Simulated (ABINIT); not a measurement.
# The band structure of BaH₂

BaH₂, hexagonal, space group P6₃/mmc (No. 194), a = 4.462 Å and c = 6.055 Å. The plot shows bands taken from a PBEsol calculation by ABINIT (a plane-wave cutoff of 871 eV). Dots are the computed points. Zero is the top of the valence band.

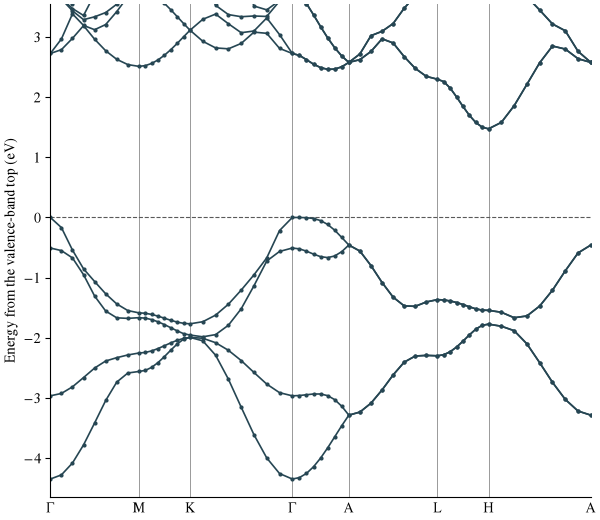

## Questions

1. Where on the path does the valence band peak?
2. Where does the lowest empty state lie?
3. Is the gap on this path direct, and how large is it?

## Answers

1. At Γ.
2. At H.
3. Indirect, 1.47 eV; the smallest vertical gap is 2.54 eV.

PBEsol as a rule gives too small a gap, so the measured one is probably larger. Spin–orbit coupling isn't included.

Measured cost of this study's runs, whether or not they are used above (ABINIT, PBEsol, BaH2, 6 atoms, cutoff 32 Ha), all on 4 MPI ranks of Intel Xeon Platinum 8488C (Sapphire Rapids), shared host:

| run | k-mesh | wall time |
| --- | --- | --- |
| SCF | 6×6×4 | 20 s |
| bands | – | 33 s |

Each time is that of one step. Some steps read the files of earlier runs, which need not all be listed here.
